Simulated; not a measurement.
# AlH (triplet): PBE, BLYP, r2SCAN, PBE0, B3LYP, wB97X-V, wB97M-V over vertical spin and charge gaps, cc-pVQZ

Aim: run AlH (triplet) with these functionals over vertical spin and charge gaps, and hold them against the top wave-function level at the same points.

Program: an electronic-structure code, Gaussian basis. Level of theory: cc-pVQZ, all electrons in the functionals. These are calculated values, not measurements.

To be run: PBE, BLYP, r2SCAN, PBE0, B3LYP, wB97X-V, wB97M-V, at charge 0, triplet; charge 0, singlet; charge 0, quintet; charge 1, doublet; charge 1, quartet (not every functional at every point).

15 further runs of the same task are left out: 4 for a known fault of the program, 4 that didn't finish, 7 set aside as unsound or not needed.

**1. The geometry**

The geometry is a PBE0/def2-TZVP stationary point (not a proven minimum).

2 atoms, charge 0, spin multiplicity 3.

Atoms are counted from 1 here; the program's logs count them from 0.

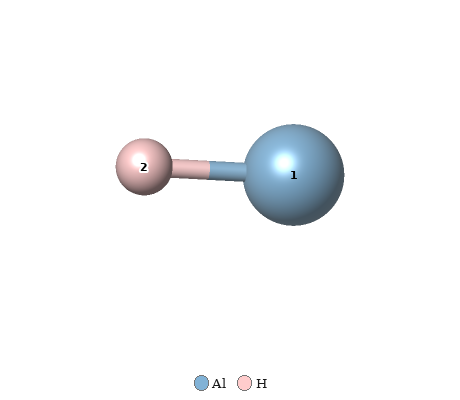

The geometry (aluminium light blue, hydrogen pink); atoms are numbered from 1 in the order of the file.

No dispersion term is added; wB97X-V, wB97M-V hold VV10 nonlocal correlation. B3LYP takes the VWN-RPA correlation.

The geometry shown and the zero of energy belong to the point charge 0, triplet. The yardstick, FCI, and other wave-function levels (R restricted, U unrestricted, valence and pair active spaces) come from earlier runs.

**2. PBE, charge 0, triplet**

The input, in.yaml:

```yaml
crystal:
  periodic: [false, false, false]
  atoms:
    - {symbol: Al, position_ang: [0.000000, 0.000000, 0.000000]}
    - {symbol: H, position_ang: [0.000000, 0.000000, 1.604550]}
basis:
  gaussian: {orbitals: cc-pVQZ}
magnetization: {spin_polarized: true, initial_magnetization: 2}
hamiltonian: {xc: {name: PBE}}
output: {orbitals: {seedname: orbitals}}
```

Command:

```sh
> dft run in.yaml --threads 1 --pin off --events-out ev --progress --plain --max-ram 2393MiB
```

The program printed (excerpt; [...] marks lines left out):

```text
Functional definition: PBE
  name "PBE"
  cite "Perdew, Burke & Ernzerhof, Phys. Rev. Lett. 77, 3865 (1996) doi:10.1103/PhysRevLett.77.3865"
  parent pbe
[...]
355 factors; their error is unknown
[...]
a density is far from that of the atoms, so the factors are made again for it
524 factors; integrals over basis functions are off by at most 1.2e-3 eV
mean field -6606.41792744 eV, -242.7813808424 hartree, gradient 1.2e-5 eV, S^2 2.002271; 0 other end points of the search recorded, 0 dependent functions left out
reference -6606.41796802 eV, -242.7813823339 hartree; 8, 6 occupied and 81, 83 virtual orbitals, 524 factors
Total energy: -6606.41796802 eV, -242.7813823339 hartree
```

It took 4.5 s on 1 thread of Intel Xeon at 2.50GHz, shared host.

From the report: ⟨S²⟩ of the determinant 2.002 (pure triplet: 2.00).

**3. PBE, charge 0, singlet**

Changes to in.yaml since step 2:

```diff
@@ -7,3 +7,3 @@
   gaussian: {orbitals: cc-pVQZ}
-magnetization: {spin_polarized: true, initial_magnetization: 2}
+magnetization: {spin_polarized: true, initial_magnetization: 0}
 hamiltonian: {xc: {name: PBE}}
```

The command is unchanged.

The program printed (excerpt; [...] marks lines left out):

```text
Functional definition: PBE
  name "PBE"
  cite "Perdew, Burke & Ernzerhof, Phys. Rev. Lett. 77, 3865 (1996) doi:10.1103/PhysRevLett.77.3865"
  parent pbe
[...]
355 factors; their error is unknown
[...]
a density is far from that of the atoms, so the factors are made again for it
524 factors; integrals over basis functions are off by at most 1.2e-3 eV
mean field -6608.07578403 eV, -242.8423059483 hartree, gradient 1.7e-5 eV, S^2 0.000000; 0 other end points of the search recorded, 0 dependent functions left out
reference -6608.07581904 eV, -242.8423072349 hartree; 7, 7 occupied and 82, 82 virtual orbitals, 524 factors
Total energy: -6608.07581904 eV, -242.8423072349 hartree
```

Wall time 4.8 s (1 thread of Intel Xeon at 2.50GHz, shared host).

From the report: ⟨S²⟩ of the determinant 0.000 (pure singlet: 0.00).

From charge 0, triplet: -1.658 eV.

**4. PBE, charge 0, quintet**

Changes to in.yaml since step 3:

```diff
@@ -7,3 +7,3 @@
   gaussian: {orbitals: cc-pVQZ}
-magnetization: {spin_polarized: true, initial_magnetization: 0}
+magnetization: {spin_polarized: true, initial_magnetization: 4}
 hamiltonian: {xc: {name: PBE}}
```

Launched as before.

The program printed (excerpt; [...] marks lines left out):

```text
Functional definition: PBE
  name "PBE"
  cite "Perdew, Burke & Ernzerhof, Phys. Rev. Lett. 77, 3865 (1996) doi:10.1103/PhysRevLett.77.3865"
  parent pbe
[...]
355 factors; their error is unknown
[...]
a density is far from that of the atoms, so the factors are made again for it
524 factors; integrals over basis functions are off by at most 1.2e-3 eV
[...]
mean field -6600.90102386 eV, -242.5786383754 hartree, gradient 1.3e-5 eV, S^2 6.000012; 0 other end points of the search recorded, 0 dependent functions left out
reference -6600.90106361 eV, -242.5786398362 hartree; 9, 5 occupied and 80, 84 virtual orbitals, 524 factors
Total energy: -6600.90106361 eV, -242.5786398362 hartree
```

Wall time 4.3 s (1 thread of Intel Xeon at 2.50GHz, shared host).

From the report: ⟨S²⟩ of the determinant 6.000 (pure quintet: 6.00).

From charge 0, triplet: +5.517 eV.

**5. PBE, charge 1, doublet**

Changes to in.yaml since step 4:

```diff
@@ -7,3 +7,4 @@
   gaussian: {orbitals: cc-pVQZ}
-magnetization: {spin_polarized: true, initial_magnetization: 4}
+total_charge: 1
+magnetization: {spin_polarized: true, initial_magnetization: 1}
 hamiltonian: {xc: {name: PBE}}
```

Launched as before.

The program printed (excerpt; [...] marks lines left out):

```text
Functional definition: PBE
  name "PBE"
  cite "Perdew, Burke & Ernzerhof, Phys. Rev. Lett. 77, 3865 (1996) doi:10.1103/PhysRevLett.77.3865"
  parent pbe
[...]
355 factors; their error is unknown
[...]
a density is far from that of the atoms, so the factors are made again for it
524 factors; integrals over basis functions are off by at most 1.2e-3 eV
[...]
mean field -6599.97651457 eV, -242.5446632857 hartree, gradient 1.3e-5 eV, S^2 0.755228; 0 other end points of the search recorded, 0 dependent functions left out
reference -6599.97655235 eV, -242.5446646741 hartree; 7, 6 occupied and 82, 83 virtual orbitals, 524 factors
Total energy: -6599.97655235 eV, -242.5446646741 hartree
```

It took 4 s on 1 thread of Intel Xeon at 2.50GHz, shared host.

From the report: ⟨S²⟩ of the determinant 0.755 (pure doublet: 0.75).

From charge 0, triplet: +6.441 eV.

**6. PBE, charge 1, quartet**

Changes to in.yaml since step 5:

```diff
@@ -8,3 +8,3 @@
 total_charge: 1
-magnetization: {spin_polarized: true, initial_magnetization: 1}
+magnetization: {spin_polarized: true, initial_magnetization: 3}
 hamiltonian: {xc: {name: PBE}}
```

Same command.

The program printed (excerpt; [...] marks lines left out):

```text
Functional definition: PBE
  name "PBE"
  cite "Perdew, Burke & Ernzerhof, Phys. Rev. Lett. 77, 3865 (1996) doi:10.1103/PhysRevLett.77.3865"
  parent pbe
[...]
355 factors; their error is unknown
[...]
a density is far from that of the atoms, so the factors are made again for it
524 factors; integrals over basis functions are off by at most 1.2e-3 eV
mean field -6593.81653060 eV, -242.3182880502 hartree, gradient 6.9e-6 eV, S^2 3.750018; 0 other end points of the search recorded, 0 dependent functions left out
reference -6593.81657884 eV, -242.3182898229 hartree; 8, 5 occupied and 81, 84 virtual orbitals, 524 factors
Total energy: -6593.81657884 eV, -242.3182898229 hartree
```

Run time: 4.7 s. Hardware: 1 thread of Intel Xeon at 2.50GHz, shared host.

From the report: ⟨S²⟩ of the determinant 3.750 (pure quartet: 3.75).

From charge 0, triplet: +12.601 eV.

**7. BLYP, charge 0, triplet**

The input, in.yaml:

```yaml
crystal:
  periodic: [false, false, false]
  atoms:
    - {symbol: Al, position_ang: [0.000000, 0.000000, 0.000000]}
    - {symbol: H, position_ang: [0.000000, 0.000000, 1.604550]}
basis:
  gaussian: {orbitals: cc-pVQZ}
magnetization: {spin_polarized: true, initial_magnetization: 2}
hamiltonian: {xc: {name: BLYP}}
```

Launched as before.

The program printed (excerpt; [...] marks lines left out):

```text
Functional definition: BLYP
  name "BLYP"
  cite "Becke, Phys. Rev. A 38, 3098 (1988) doi:10.1103/PhysRevA.38.3098"
  cite "Lee, Yang & Parr, Phys. Rev. B 37, 785 (1988) doi:10.1103/PhysRevB.37.785"
[...]
355 factors; their error is unknown
[...]
a density is far from that of the atoms, so the factors are made again for it
524 factors; integrals over basis functions are off by at most 1.2e-3 eV
mean field -6610.27405915 eV, -242.9230910693 hartree, gradient 2.6e-5 eV, S^2 2.002772; 0 other end points of the search recorded, 0 dependent functions left out
reference -6610.27430207 eV, -242.9230999961 hartree; 8, 6 occupied and 81, 83 virtual orbitals, 524 factors
Total energy: -6610.27430207 eV, -242.9230999961 hartree
```

It took 4.5 s on 1 thread of Intel Xeon at 2.50GHz, shared host.

From the report: ⟨S²⟩ of the determinant 2.003 (pure triplet: 2.00).

**8. BLYP, charge 0, singlet**

Changes to in.yaml since step 7:

```diff
@@ -7,3 +7,3 @@
   gaussian: {orbitals: cc-pVQZ}
-magnetization: {spin_polarized: true, initial_magnetization: 2}
+magnetization: {spin_polarized: true, initial_magnetization: 0}
 hamiltonian: {xc: {name: BLYP}}
```

Launched as before.

The program printed (excerpt; [...] marks lines left out):

```text
Functional definition: BLYP
  name "BLYP"
  cite "Becke, Phys. Rev. A 38, 3098 (1988) doi:10.1103/PhysRevA.38.3098"
  cite "Lee, Yang & Parr, Phys. Rev. B 37, 785 (1988) doi:10.1103/PhysRevB.37.785"
[...]
355 factors; their error is unknown
[...]
a density is far from that of the atoms, so the factors are made again for it
524 factors; integrals over basis functions are off by at most 1.2e-3 eV
mean field -6612.15125451 eV, -242.9920767261 hartree, gradient 1.8e-5 eV, S^2 0.000000; 0 other end points of the search recorded, 0 dependent functions left out
reference -6612.15149964 eV, -242.9920857347 hartree; 7, 7 occupied and 82, 82 virtual orbitals, 524 factors
Total energy: -6612.15149964 eV, -242.9920857347 hartree
```

Run time: 5.5 s. Hardware: 1 thread of Intel Xeon at 2.50GHz, shared host.

From the report: ⟨S²⟩ of the determinant 0.000 (pure singlet: 0.00).

From charge 0, triplet: -1.877 eV.

**9. BLYP, charge 0, quintet**

Changes to in.yaml since step 8:

```diff
@@ -7,3 +7,3 @@
   gaussian: {orbitals: cc-pVQZ}
-magnetization: {spin_polarized: true, initial_magnetization: 0}
+magnetization: {spin_polarized: true, initial_magnetization: 4}
 hamiltonian: {xc: {name: BLYP}}
```

Same command.

The program printed (excerpt; [...] marks lines left out):

```text
Functional definition: BLYP
  name "BLYP"
  cite "Becke, Phys. Rev. A 38, 3098 (1988) doi:10.1103/PhysRevA.38.3098"
  cite "Lee, Yang & Parr, Phys. Rev. B 37, 785 (1988) doi:10.1103/PhysRevB.37.785"
[...]
355 factors; their error is unknown
[...]
a density is far from that of the atoms, so the factors are made again for it
524 factors; integrals over basis functions are off by at most 1.2e-3 eV
[...]
mean field -6604.31828096 eV, -242.7042202574 hartree, gradient 1.4e-5 eV, S^2 6.000006; 0 other end points of the search recorded, 0 dependent functions left out
reference -6604.31857827 eV, -242.7042311835 hartree; 9, 5 occupied and 80, 84 virtual orbitals, 524 factors
Total energy: -6604.31857827 eV, -242.7042311835 hartree
```

Run time: 4.4 s. Hardware: 1 thread of Intel Xeon at 2.50GHz, shared host.

From the report: ⟨S²⟩ of the determinant 6.000 (pure quintet: 6.00).

From charge 0, triplet: +5.956 eV.

**10. r2SCAN, charge 0, triplet**

Changes to in.yaml since step 9:

```diff
@@ -7,3 +7,3 @@
   gaussian: {orbitals: cc-pVQZ}
-magnetization: {spin_polarized: true, initial_magnetization: 4}
-hamiltonian: {xc: {name: BLYP}}
+magnetization: {spin_polarized: true, initial_magnetization: 2}
+hamiltonian: {xc: {name: r2SCAN}}
```

Launched as before.

The program printed (excerpt; [...] marks lines left out):

```text
Functional definition: r2SCAN
  name "r2SCAN"
  cite "Furness, Kaplan, Ning, Perdew & Sun, J. Phys. Chem. Lett. 11, 8208 (2020) doi:10.1021/acs.jpclett.0c02405"
  cite "Furness, Kaplan, Ning, Perdew & Sun, J. Phys. Chem. Lett. 11, 9248 (2020) doi:10.1021/acs.jpclett.0c03077"
  parent r2scan
[...]
355 factors; their error is unknown
[...]
mean field -6609.46149223 eV, -242.8932297857 hartree, gradient 3.2e-5 eV, S^2 2.004806; 1 other end points of the search recorded, 0 dependent functions left out
reference -6609.46151178 eV, -242.8932305041 hartree; 8, 6 occupied and 81, 83 virtual orbitals, 355 factors
Total energy: -6609.46151178 eV, -242.8932305041 hartree
```

It took 4.8 s on 1 thread of Intel Xeon at 2.50GHz, shared host.

From the report: ⟨S²⟩ of the determinant 2.005 (pure triplet: 2.00).

**11. r2SCAN, charge 0, singlet**

Changes to in.yaml since step 10:

```diff
@@ -7,3 +7,3 @@
   gaussian: {orbitals: cc-pVQZ}
-magnetization: {spin_polarized: true, initial_magnetization: 2}
+magnetization: {spin_polarized: true, initial_magnetization: 0}
 hamiltonian: {xc: {name: r2SCAN}}
```

Same command.

The program printed (excerpt; [...] marks lines left out):

```text
Functional definition: r2SCAN
  name "r2SCAN"
  cite "Furness, Kaplan, Ning, Perdew & Sun, J. Phys. Chem. Lett. 11, 8208 (2020) doi:10.1021/acs.jpclett.0c02405"
  cite "Furness, Kaplan, Ning, Perdew & Sun, J. Phys. Chem. Lett. 11, 9248 (2020) doi:10.1021/acs.jpclett.0c03077"
  parent r2scan
[...]
355 factors; their error is unknown
[...]
mean field -6610.91921979 eV, -242.9468002852 hartree, gradient 1.1e-5 eV, S^2 0.000000; 1 other end points of the search recorded, 0 dependent functions left out
reference -6610.91923682 eV, -242.9468009110 hartree; 7, 7 occupied and 82, 82 virtual orbitals, 355 factors
Total energy: -6610.91923682 eV, -242.9468009110 hartree
```

It took 7.5 s on 1 thread of Intel Xeon at 2.50GHz, shared host.

From the report: ⟨S²⟩ of the determinant 0.000 (pure singlet: 0.00).

From charge 0, triplet: -1.458 eV.

**12. r2SCAN, charge 0, quintet**

Changes to in.yaml since step 11:

```diff
@@ -7,3 +7,3 @@
   gaussian: {orbitals: cc-pVQZ}
-magnetization: {spin_polarized: true, initial_magnetization: 0}
+magnetization: {spin_polarized: true, initial_magnetization: 4}
 hamiltonian: {xc: {name: r2SCAN}}
```

Same command.

The program printed (excerpt; [...] marks lines left out):

```text
Functional definition: r2SCAN
  name "r2SCAN"
  cite "Furness, Kaplan, Ning, Perdew & Sun, J. Phys. Chem. Lett. 11, 8208 (2020) doi:10.1021/acs.jpclett.0c02405"
  cite "Furness, Kaplan, Ning, Perdew & Sun, J. Phys. Chem. Lett. 11, 9248 (2020) doi:10.1021/acs.jpclett.0c03077"
  parent r2scan
[...]
355 factors; their error is unknown
[...]
mean field -6604.20539461 eV, -242.7000717606 hartree, gradient 3.9e-5 eV, S^2 6.000041; 0 other end points of the search recorded, 0 dependent functions left out
reference -6604.20541318 eV, -242.7000724431 hartree; 9, 5 occupied and 80, 84 virtual orbitals, 355 factors
Total energy: -6604.20541318 eV, -242.7000724431 hartree
```

Wall time 3.5 s (1 thread of Intel Xeon at 2.50GHz, shared host).

From the report: ⟨S²⟩ of the determinant 6.000 (pure quintet: 6.00).

From charge 0, triplet: +5.256 eV.

**13. r2SCAN, charge 1, doublet**

Changes to in.yaml since step 12:

```diff
@@ -7,3 +7,5 @@
   gaussian: {orbitals: cc-pVQZ}
-magnetization: {spin_polarized: true, initial_magnetization: 4}
+total_charge: 1
+magnetization: {spin_polarized: true, initial_magnetization: 1}
 hamiltonian: {xc: {name: r2SCAN}}
+output: {forces: true}
```

The command is unchanged.

The program printed (excerpt; [...] marks lines left out):

```text
Functional definition: r2SCAN
  name "r2SCAN"
  cite "Furness, Kaplan, Ning, Perdew & Sun, J. Phys. Chem. Lett. 11, 8208 (2020) doi:10.1021/acs.jpclett.0c02405"
  cite "Furness, Kaplan, Ning, Perdew & Sun, J. Phys. Chem. Lett. 11, 9248 (2020) doi:10.1021/acs.jpclett.0c03077"
  parent r2scan
[...]
355 factors; their error is unknown
[...]
mean field -6602.93068181 eV, -242.6532269293 hartree, gradient 3.6e-5 eV, S^2 0.762196; 0 other end points of the search recorded, 0 dependent functions left out
[...]
reference -6602.93069571 eV, -242.6532274401 hartree; 7, 6 occupied and 82, 83 virtual orbitals, 355 factors
Total energy: -6602.93069571 eV, -242.6532274401 hartree
Atom 0 at     0.000000     0.000000     0.000000 Å, force    -0.000000     0.000000    -0.073658 eV/Å
Atom 1 at     0.000000     0.000000     1.604550 Å, force     0.000000    -0.000000     0.073658 eV/Å
Dipole moment:    -0.000000    -0.000000    -0.142155 e Å
```

Run time: 3.8 s. Hardware: 1 thread of Intel Xeon at 2.50GHz, shared host.

From the report: ⟨S²⟩ of the determinant 0.762 (pure doublet: 0.75).

From charge 0, triplet: +6.531 eV.

(Part 1 of 3 ends here.)
